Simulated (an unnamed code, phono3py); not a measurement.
# KCl (Sylvite, Fm-3m): lattice thermal conductivity

How well does the lattice of KCl (Sylvite) conduct heat?

Measurements to reproduce:
- thermal conductivity 7.1 W/m/K near room temperature (given in “Combining the AFLOW GIBBS and Elastic Libraries to efficiently and robustly screen thermo-mechanical properties of solids”, 2017, arXiv:1611.05714)
- thermal conductivity 7.1 W/m/K near room temperature (given in “Predicting the lattice thermal conductivity of solids by solving the Boltzmann transport equation: AFLOW - AAPL an automated, accurate and efficient framework”, 2017, arXiv:1611.05481)

Calculated with the unnamed code; DFT LDA, scalar-relativistic, plane waves, PAW.

## 1. The structure

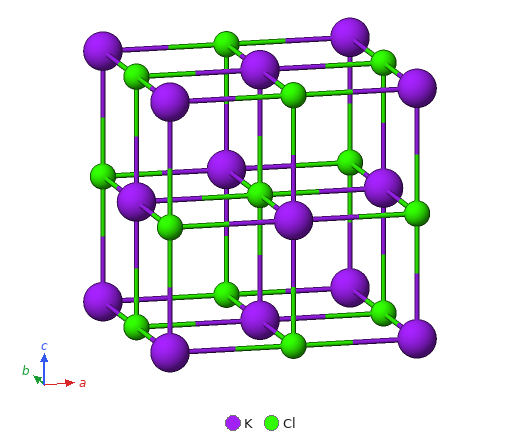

Start, viewed slightly off an axis; potassium purple, chlorine green. This picture shows the conventional cell, with its axes. Some periodic images of atoms are drawn too.

## 2. Probe on a coarse mesh

A cheap single point shows whether the cell is a metal or an insulator and how far it is from rest; that sets the k-mesh and the occupations of what follows.

input.yaml reads:

```yaml
crystal:
  lattice:
    - [0.0, 3.14647, 3.14647]
    - [3.14647, 0.0, 3.14647]
    - [3.14647, 3.14647, 0.0]
  atoms:
    - { symbol: K, position: [0.0, 0.0, 0.0] }
    - { symbol: Cl, position: [0.5, 0.5, 0.5] }
kpoints:
  mp_grid: { grid: [6, 6, 6] }
hamiltonian:
  xc: lda
scf:
  occupations: { method: gaussian, width: 0.1 }
output:
  forces: true
  stress: true
  eigenvalues: true
```

Run with:

```console
$ dft run input.yaml --threads 4 --pin off --max-ram 16384MiB --backend cpu --events-out ev --progress --plain --runs-dir out
```

Numbers of over 12 decimals in the logs are rounded to 6 here.

The program printed:

```text
Engine: dft, aarch64-unknown-linux-gnu
Pseudopotentials: kind: paw
Pseudopotential: K, paw, valence charge 9, recommended cutoff 420 eV (normal), K.paw
Pseudopotential: Cl, paw, valence charge 7, recommended cutoff 420 eV (normal), Cl.paw
Functional definition: SPW92
  exchange = slater_x
  correlation = pw_c
Crystal: 2 atoms, lattice volume = 62.302 Å³
Basis set: ecut = 420 eV, 1243 PW (Γ)
Bands: 12, of which v1, the nominal top of the filled ones, is band 8 counted from 1 (7 counted from 0)
Symmetry: 48 space group operations
Space group: Fm-3m (ITA 225), of the structure as read, at distance tolerance 4.0e-5 Å
k-points: 16 of 216
Non-local potential: K, projectors of the file, l = 0: 3, l = 1: 2, l = 2: 2
Non-local potential: Cl, projectors of the file, l = 0: 2, l = 1: 2, l = 2: 2
PAW form: soft (Blöchl's): semilocal exchange-correlation on the pseudo side does not see the compensation charge
PAW frozen core: K, regenerated for the run's functional, and the local potential with it (the file was generated under x = pbe(κ = 0.804, μ = 0.219515), c = pbe(β = 0.066725))
PAW frozen core: Cl, regenerated for the run's functional, and the local potential with it (the file was generated under x = pbe(κ = 0.804, μ = 0.219515), c = pbe(β = 0.066725))
PAW one-centre angular grid: K, 110 points (default); XC on 64 Gauss nodes
PAW one-centre angular grid: Cl, 110 points (default); XC on 64 Gauss nodes
Initial density: superposition of atomic densities (neutral atoms: chi_scale 0, normalization atom), corrected by the library's trained network
Initial wavefunctions: pseudopotential atomic-orbital guess
Functional: x = slater, c = lda
SCF iter   1: F=—  HF=-2544.258324 eV  |F-HF|=—  |Δ(HF+E_count)|=         —  Δρ=6.14e-3  dr2=2.30e-2  ethr=1.77e-3  ⟨swp⟩=5.4  Hψ=1178  notcnv=0
preconditioner: auto → none  [insulator: Δε(μ)=4.622 eV  Ē_g=14.845 eV  σ=0.100 eV  W_gap=1.00  n_scr=14 (ndim 8)  ℏωp=17.6 eV  f_vac=0.081  D(μ)=0.00/eV (n_scr^D=0)  ε∞_Penn≈2.4]
SCF iter   2: F=—  HF=-2544.250398 eV  |F-HF|=—  |Δ(HF+E_count)|=   7.93e-3  Δρ=2.80e-3  dr2=2.13e-3  ethr=1.44e-4  ⟨swp⟩=2.2  Hψ=386  notcnv=0
SCF iter   3: F=—  HF=-2544.249746 eV  |F-HF|=—  |Δ(HF+E_count)|=   6.52e-4  Δρ=9.37e-4  dr2=3.14e-4  ethr=1.33e-5  ⟨swp⟩=2.3  Hψ=309  notcnv=0
SCF iter   4: F=—  HF=-2544.249649 eV  |F-HF|=—  |Δ(HF+E_count)|=   9.70e-5  Δρ=8.65e-5  dr2=3.86e-6  ethr=1.96e-6  ⟨swp⟩=2.2  Hψ=255  notcnv=0
SCF iter   5: F=—  HF=-2544.249649 eV  |F-HF|=—  |Δ(HF+E_count)|=   5.53e-8  Δρ=1.47e-5  dr2=3.34e-8  ethr=2.41e-8  ⟨swp⟩=2.8  Hψ=298  notcnv=0
SCF iter   6: F=-2544.249649 eV  HF=-2544.249649 eV  |F-HF|=3.82e-11  |Δ(HF+E_count)|=   9.01e-9  Δρ=8.98e-7  dr2=2.63e-10  ethr=2.09e-10  ⟨swp⟩=1.9  Hψ=643  notcnv=0
SCF 1 converged in 6 iterations: F = -2544.249649 eV  dr2 = 2.63e-10
  greatest PAW one-centre occupation: 0.985 electrons in one spin orbital (limit 2), on the K atom at site 0 (counted from 0), in its partial waves of l = 0
SCF converged after 6 iterations
Free energy (F): -2544.249649 eV
Harris-Foulkes:  -2544.249649 eV  (|F-HF|=3.82e-11)
Internal energy: -2544.249649 eV  (E = F + TS)
E sigma→0 (E₀):  -2544.249649 eV
Fermi energy:    2.959890 eV
--- Per-component energies (eV) ---
  E_band       = -134.551910
  E_kinetic    = 414.715583
  E_local      = -837.013784  (includes V_loc(G=0)·N_el)
  E_nonlocal   = 45.499935
  E_hartree    = 278.027148
  E_xc         = -238.994810
  E_vxc        = -285.129303  (∫ρ·V_xc dr)
  E_paw        = -1367.911162  (= ΣΔE_a)
  E_vpaw       = -28.678811  (= ΣTr[D̂ρ^β])
  E_aug_tail   = 0.000095  (compensation charges beyond the density's cutoff)
  E_ewald      = -839.020646
  E_core_change = 0.447992  (= ΣΔE_core)
  E_smearing   = -0.000000  (= −TS)
  E_closure    = 0.000000  (closes the sum)
  Σ components = -2544.249649   (vs F -2544.249649, Δ=0.00e0)
--- Forces (eV/Å), atoms counted from 1 ---
  atom   1  K     -0.00000000    -0.00000000    -0.00000000
  atom   2  Cl     0.00000000    -0.00000000    -0.00000000
  max |Σ_I F_I| component: 5.42e-30 eV/Å
--- Stress (GPa, compression-positive) ---
       -1.959901       0.000000      -0.000000
        0.000000      -1.959901       0.000000
        0.000000       0.000000      -1.959901
  P = ⅓ Tr σ = -1.9599 GPa (-19.599 kbar)
--- Band table (eV; the first three rows and the last of 16) ---
  k-point 0: bands = [... 4 lower, -9.9507, 0.5872, 0.5872, 0.5872, 5.3302, 8.6625, 8.6625, 8.6625]
  k-point 1: bands = [... 4 lower, -9.8851, 0.2438, 0.4957, 0.4957, 5.9868, 8.4661, 9.0096, 9.0096]
  k-point 2: bands = [... 4 lower, -9.7637, -0.3079, 0.3232, 0.3232, 7.2261, 8.5103, 9.9508, 9.9508]
  k-point 15: bands = [... 4 lower, -9.8966, -0.0203, 0.1370, 0.2064, 7.4866, 9.1483, 9.2925, 10.4674]
```

The job ended after 0.95 s (4 threads of Arm Neoverse V1, shared host; peak memory 0.28 GiB).

The column dr2 measures how far the density is from self-consistency, as an energy; F and HF (Harris–Foulkes) agree once it is small.

This step gave:

```
pressure          : -1.960 GPa
gap on the k-mesh : 4.743 eV
volume per atom   : 31.15 Å³
```

The start is under -2.0 GPa at this level and looks like an insulator or semiconductor on this mesh.

## 3. Finding the static equilibrium

Phonons are second derivatives about a minimum, so cell and atoms are relaxed first, inside the symmetry of the start.

input.yaml, the sections that differ from step 2:

```yaml
scf:
  occupations: { method: gaussian, width: 0.02 }
output:
  forces: true
  stress: true
  eigenvalues: true
  write_density: true
  write_potential: true
  elf: true
  volumetric_format: npy
relax:
  adjacent_minimum: "off"
  f_tol: 0.005
  max_steps: 80
  cell: { stress_tol: 0.05 }
# crystal, kpoints, hamiltonian: as in step 2
```

The program printed:

```text
[...]
Crystal: 2 atoms, lattice volume = 62.302 Å³
Basis set: ecut = 420 eV, 1243 PW (Γ)
Bands: 12, of which v1, the nominal top of the filled ones, is band 8 counted from 1 (7 counted from 0)
Symmetry: 48 space group operations
[...]
k-points: 16 of 216
[...]
SCF iter   1: F=—  HF=-2544.258325 eV  |F-HF|=—  |Δ(HF+E_count)|=         —  Δρ=6.14e-3  dr2=2.29e-2  ethr=1.77e-3  ⟨swp⟩=6.0  Hψ=1226  notcnv=0
[...]
SCF iter   6: F=-2544.249649 eV  HF=-2544.249649 eV  |F-HF|=1.57e-10  |Δ(HF+E_count)|=   1.00e-8  Δρ=1.13e-6  dr2=4.84e-10  ethr=1.86e-10  ⟨swp⟩=4.9  Hψ=993  notcnv=0
SCF 1 converged in 6 iterations: F = -2544.249649 eV  dr2 = 4.84e-10
[...]
relax step   1: F+E_penalty+E_count = -2544.24964890 eV  Δ(F+E_penalty+E_count) = +0.000e0 eV  max|allowed force component| = 3.458e-29 eV/Å  Δτ_max = 0.0000 Å  P = -1.960 GPa  Ω = 62.302 Å³  (6 SCF iters, dr2 threshold 1.00e-7 eV, accepted)
Crystal: 2 atoms, lattice volume = 58.814 Å³
Basis set: ecut = 420 eV, 1139 PW (Γ)
[...]
iter 1 solved again at ethr=1.74e-5 eV; its pass at ethr=3.10e-3 eV (dr2=2.78e-3 eV) is discarded
[...]
SCF iter   6: F=-2544.282822 eV  HF=-2544.282822 eV  |F-HF|=1.45e-9  |Δ(HF+E_count)|=   2.68e-8  Δρ=2.46e-6  dr2=3.75e-9  ethr=1.25e-9  ⟨swp⟩=8.0  Hψ=1269  notcnv=0
SCF 2 converged in 6 iterations: F = -2544.282822 eV  dr2 = 3.75e-9
relax step   2: F+E_penalty+E_count = -2544.28282244 eV  Δ(F+E_penalty+E_count) = -3.317e-2 eV  max|allowed force component| = 2.222e-29 eV/Å  Δτ_max = 0.0000 Å  P = -1.022 GPa  Ω = 58.814 Å³  energy of the carried Pulay correction = +7.349e-5 eV  (6 SCF iters, dr2 threshold 2.00e-7 eV, accepted)
Crystal: 2 atoms, lattice volume = 55.433 Å³
Basis set: ecut = 420 eV, 1067 PW (Γ)
[...]
SCF iter   5: F=-2544.291432 eV  HF=-2544.291432 eV  |F-HF|=1.52e-8  |Δ(HF+E_count)|=   1.76e-7  Δρ=9.22e-6  dr2=2.64e-8  ethr=1.25e-9  ⟨swp⟩=9.1  Hψ=1432  notcnv=0
SCF 3 converged in 5 iterations: F = -2544.291432 eV  dr2 = 2.64e-8
relax step   3: F+E_penalty+E_count = -2544.29143157 eV  Δ(F+E_penalty+E_count) = -8.609e-3 eV  max|allowed force component| = 1.019e-30 eV/Å  Δτ_max = 0.0000 Å  P = +0.293 GPa  Ω = 55.433 Å³  energy of the carried Pulay correction = +1.489e-4 eV  (5 SCF iters, dr2 threshold 2.00e-7 eV, accepted)
[...]
relax step   4: F+E_penalty+E_count = -2544.29200104 eV  Δ(F+E_penalty+E_count) = -5.695e-4 eV  max|allowed force component| = 1.939e-30 eV/Å  Δτ_max = 0.0000 Å  P = -0.028 GPa  Ω = 56.152 Å³  energy of the carried Pulay correction = +1.325e-4 eV  (4 SCF iters, dr2 threshold 2.00e-7 eV, accepted)
[...]
SCF iter   1: F=—  HF=-2544.291907 eV  |F-HF|=—  |Δ(HF+E_count)|=         —  Δρ=6.07e-5  dr2=2.78e-7  ethr=9.86e-7  ⟨swp⟩=2.7  Hψ=1668  notcnv=0
eigensolver tolerance schedule: the retry pair's looser diagonalisation over-reported the residual by 566.56 of it (diagonalisation noise at 0.22 of the residual, at the tolerance the schedule requests for it); recorded, not acted on — ethr = c·dr2/N_el stays at c = 1.0e-1
[...]
SCF iter   2: F=—  HF=-2544.291904 eV  |F-HF|=—  |Δ(HF+E_count)|=   3.54e-6  Δρ=2.94e-5  dr2=6.05e-8  ethr=1.74e-9  ⟨swp⟩=2.3  Hψ=306  notcnv=0
[...]
SCF iter   5: F=-2544.291904 eV  HF=-2544.291904 eV  |F-HF|=0.00e0  |Δ(HF+E_count)|=  1.05e-11  Δρ=1.09e-7  dr2=1.93e-12  ethr=1.00e-12  ⟨swp⟩=5.0  Hψ=704  notcnv=0
SCF 5 converged in 5 iterations: F = -2544.291904 eV  dr2 = 1.93e-12
relax step   5: F+E_penalty+E_count = -2544.29190392 eV  Δ(F+E_penalty+E_count) = +9.712e-5 eV  max|allowed force component| = 3.640e-30 eV/Å  Δτ_max = 0.0000 Å  P = -0.029 GPa  Ω = 56.152 Å³  stress off target by 2.92e-2 GPa  SCF on the basis re-selected at this cell (its energy is not comparable with the rows above)  (5 SCF iters)
basis re-selected at this cell: Δ(F+E_penalty+E_count) = +9.712e-5 eV, ΔP = -0.001 GPa vs the last step (what re-selecting the basis moved, of the pressure what is left beyond the Pulay correction that the steps carried, after the strain that the cell walked since its last selection, with what the two solves' SCF thresholds leave and, on support functions, any second-order correction that the steps lacked; it is no m [...]
SCF converged after 5 iterations
Free energy (F): -2544.291904 eV
[...]
Internal energy: -2544.291904 eV  (E = F + TS)
E sigma→0 (E₀):  -2544.291904 eV
Fermi energy:    3.887608 eV
[...]
--- Stress (GPa, compression-positive) ---
       -0.029233      -0.000000      -0.000000
       -0.000000      -0.029233      -0.000000
       -0.000000      -0.000000      -0.029233
  P = ⅓ Tr σ = -0.0292 GPa (-0.292 kbar)
--- Band table (eV; the first three rows and the last of 16) ---
  k-point 0: bands = [... 4 lower, -8.9809, 1.3339, 1.3339, 1.3339, 6.4412, 9.4325, 9.4325, 9.4325]
  k-point 1: bands = [... 4 lower, -8.8952, 0.9277, 1.2149, 1.2149, 7.1593, 9.2606, 9.8177, 9.8177]
  k-point 2: bands = [... 4 lower, -8.7364, 0.2780, 0.9935, 0.9935, 8.3746, 9.4992, 10.8678, 10.8678]
  k-point 15: bands = [... 4 lower, -8.9115, 0.6656, 0.7942, 0.9122, 8.2297, 10.1952, 10.5416, 11.6524]
--- Relaxed structure (4 steps of the walk, 4 accepted, 1 SCFs on fresh bases) ---
  F+E_penalty+E_count = -2544.29190392 eV   max|allowed force component| = 3.640e-30 eV/Å   (the final SCF, on the basis selected at the relaxed cell)
  cell:  # Å, volume = 56.1521 Å³
    - [0, 3.039335, 3.039335]
    - [3.039335, 0, 3.039335]
    - [3.039335, 3.039335, 0]
  atoms:
    - { symbol: K, position: [0, 0, 0] }
    - { symbol: Cl, position: [0.5, 0.5, 0.5] }
```

It took 1.6 s on 4 threads; peak memory 0.3 GiB; 5 s of CPU time.

Relaxation path:

```csv
step,energy less that of the first step (eV),largest force component (eV/Å),pressure (GPa),volume (Å³)
1,0.0000,0.0000,-1.96,62.30
2,-0.0332,0.0000,-1.02,58.81
3,-0.0418,0.0000,0.29,55.43
4,-0.0424,0.0000,-0.03,56.15
5*,-0.0423,0.0000,-0.03,56.15
```

Relaxation steps marked * repeat the geometry before them on a plane-wave basis chosen anew for their cell, so energy and pressure can jump there.

The run keeps the 48 symmetry operations that it works with, so distortions that break them were not tested.

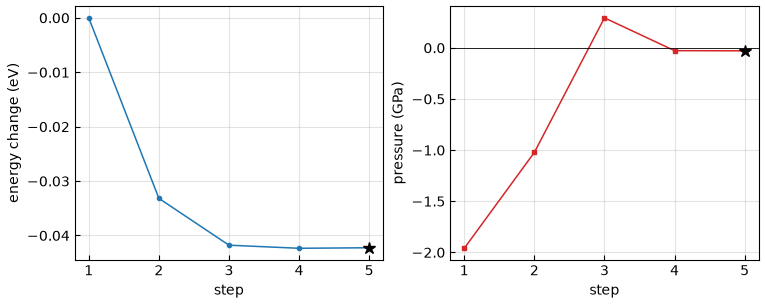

Energy and pressure along the relaxation. Stars mark steps on a basis chosen anew.

```csv
"conventional cell, symmetrised",before,after,change
a (Å),6.293,6.079,-3.4 %
b (Å),6.293,6.079,-3.4 %
c (Å),6.293,6.079,-3.4 %
volume (Å³/atom),31.15,28.08,-9.9 %
```

Final coordinates:

```xyz
2
Lattice="0.0000 3.0393 3.0393 3.0393 0.0000 3.0393 3.0393 3.0393 0.0000" Properties=species:S:1:pos:R:3 pbc="T T T"
K     0.0000    0.0000    0.0000
Cl    3.0393    3.0393    3.0393
```

This step gave:

```yaml
pressure: -0.02923 GPa
gap_on_the_k_mesh: 5.107 eV
volume_per_atom: 28.08 Å³
```

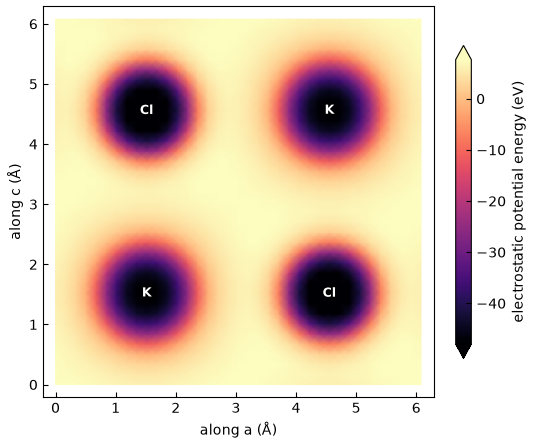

Electrostatic potential energy in the ac plane of the conventional cell at fractional y = 0.000, with atoms of K and Cl within 0.2 Å of it. With pseudopotentials it is smooth inside the atoms' cores, unlike the true potential. The map starts off the cell's origin, so that atoms lie inside it.

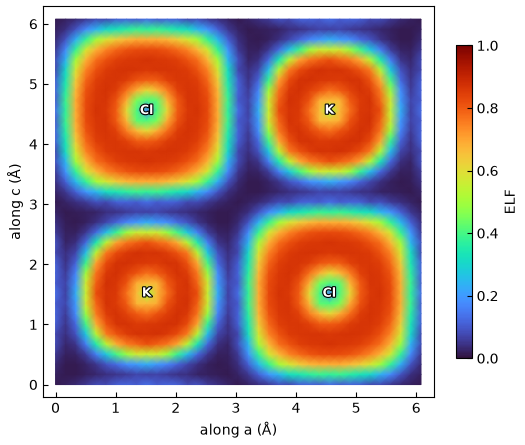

ELF in the ac plane of the conventional cell at fractional y = 0.000, with atoms of K and Cl within 0.2 Å of it. It is the smooth field of the valence electrons, not physical close to the nuclei. The map starts off the cell's origin, so that atoms lie inside it.

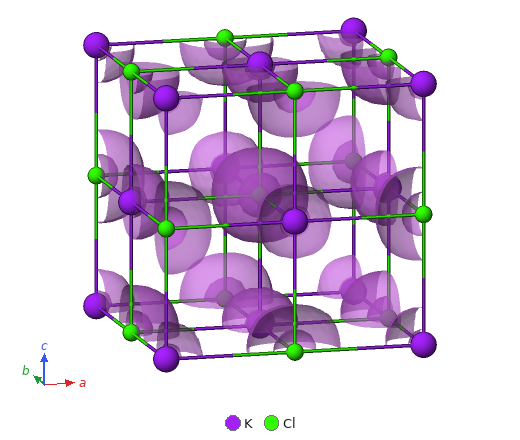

Surface of ELF = 0.79.

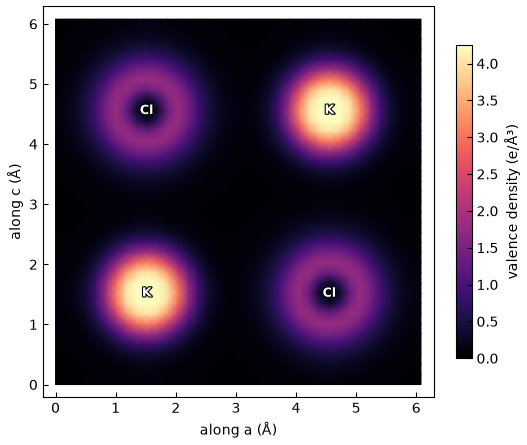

Valence density in the ac plane of the conventional cell at fractional y = 0.000, with atoms of K and Cl within 0.2 Å of it. It is the smooth field of the valence electrons, not physical close to the nuclei. The map starts off the cell's origin, so that atoms lie inside it.

The relaxation ends with a pressure of -0.03 GPa.

(Part 1 of 4 ends here.)

[Logs are printed without paths, hosts, clocks, repeated set-up lines and the standing remarks that a program may print on its own settings, such as how far it seeks lower states.]

[Hosts, paths, dates, database ids (printed as entryN), source tags and the programs' standing remarks are cut or masked in the printed files.]

[A step with changed settings may run another functional than the one named; its input shows which.]
